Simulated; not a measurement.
# CH10AlNO5S (charge +2): single-point calculation

- system: CH10AlNO5S, charge +2
- method: RKS PBE-D4/def2-SVP

The geometry comes from this level: PBE-D4/def2-SVP.

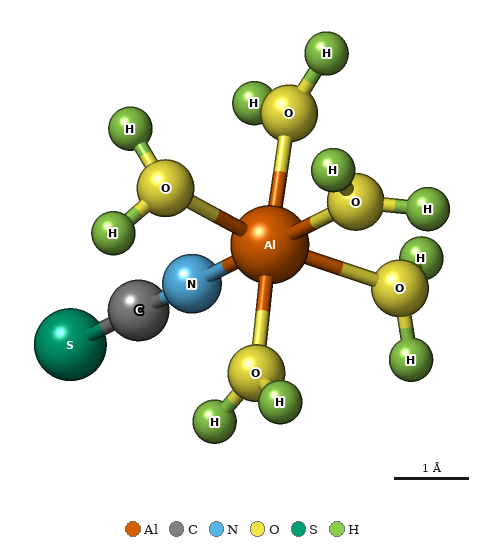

Figure 1. The structure as given in the input (ball-and-stick view, seen at a tilt). Sticks mark near contacts. Bond lengths as drawn: Al–N 1.79 Å, Al–O 1.97 to 2.00 Å, C–N 1.23 Å, C–S 1.57 Å and H–O 0.98 Å.

**Input file**
```yaml
crystal:
  periodic: [false, false, false]
  atoms:
    - {symbol: Al, position_ang: [0.004093, 0.001788, -0.092312]}
    - {symbol: C, position_ang: [-0.131125, -0.040620, 2.920306]}
    - {symbol: N, position_ang: [-0.076252, -0.023232, 1.694546]}
    - {symbol: O, position_ang: [0.093075, 0.027516, -2.061751]}
    - {symbol: O, position_ang: [1.956459, 0.245262, -0.068329]}
    - {symbol: O, position_ang: [-1.942253, -0.240286, -0.250221]}
    - {symbol: O, position_ang: [-0.228494, 1.969077, -0.372843]}
    - {symbol: O, position_ang: [0.263851, -1.957926, -0.404852]}
    - {symbol: S, position_ang: [-0.201372, -0.062683, 4.486710]}
    - {symbol: H, position_ang: [0.207829, -0.761060, -2.633282]}
    - {symbol: H, position_ang: [0.032664, 0.828103, -2.624785]}
    - {symbol: H, position_ang: [2.358783, 0.287032, 0.828174]}
    - {symbol: H, position_ang: [2.660362, 0.358991, -0.741907]}
    - {symbol: H, position_ang: [-2.421752, -0.303758, 0.606184]}
    - {symbol: H, position_ang: [-2.584353, -0.333601, -0.985811]}
    - {symbol: H, position_ang: [0.445573, 2.565073, 0.022114]}
    - {symbol: H, position_ang: [-1.094097, 2.368164, -0.134421]}
    - {symbol: H, position_ang: [-0.445056, -2.563678, -0.095076]}
    - {symbol: H, position_ang: [1.102066, -2.364162, -0.092464]}
basis:
  gaussian: {orbitals: def2-SVP, initial_orbitals: start.molden}
total_charge: 2
hamiltonian: {xc: pbe, dispersion: d4}
scf: {omitted_lower_state_checks: [starts]}
output: {orbitals: {seedname: orbitals}}
```

Launched with:
```bash
dft run in.yaml --threads 4 --pin off --events-out ev --progress --plain --max-ram 8704MiB
```

**The program's output**
```
Functional definition: PBE
  name "PBE"
  cite "Perdew, Burke & Ernzerhof, Phys. Rev. Lett. 77, 3865 (1996) doi:10.1103/PhysRevLett.77.3865"
  parent pbe
  parameter kappa = 0.804
  parameter beta = 0.06672455060314922
  exchange = pbe_x(kappa = kappa, mu = beta*pi^2/3)
  correlation = pbe_c(beta = beta)
these checks for a lower state are left out or cut short: starts
2023 factors; their error is unknown
mean field evaluation 1: about -30309.0040 eV, gradient 1.4e1 eV
mean field evaluation 2: about -30309.4857 eV, gradient 3.4e-1 eV
mean field evaluation 4: about -30309.4079 eV, gradient 4.9e-4 eV
mean field -30309.40793809 eV, -1113.8501972703 hartree, gradient 9.7e-6 eV, S^2 0.000000; 0 other end points of the search recorded, 0 dependent functions left out
reference -30309.40798311 eV, -1113.8501989247 hartree; 45, 45 occupied and 139, 139 virtual orbitals, 2023 factors
Total energy: -30309.83896183 eV, -1113.8660371004 hartree
Checks for a lower state left out: starts
```

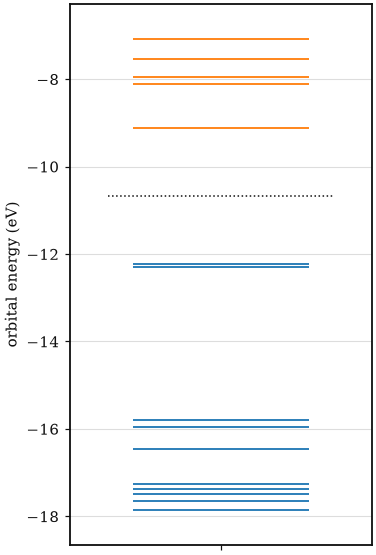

Figure 2. Orbital energies near the frontier; the dotted line parts filled from empty levels, and levels within 0.02 eV of each other stand side by side. Highest filled −12.24 eV, lowest empty −9.12 eV, 3.12 eV apart.

**Summary**

- outcome: converged
- total energy: −30309.8390 eV
- mean-field energy: −30309.4080 eV
- dispersion energy: −0.4310 eV
- SCF solution under orbital rotations: stable
- HOMO: −12.24 eV
- LUMO: −9.12 eV
- hardware: 4 threads of Arm Neoverse V2, 23 GiB of memory available, shared host
- wall time: 2.2 s (CPU time 8.2 s)
- peak memory: 0.29 GiB
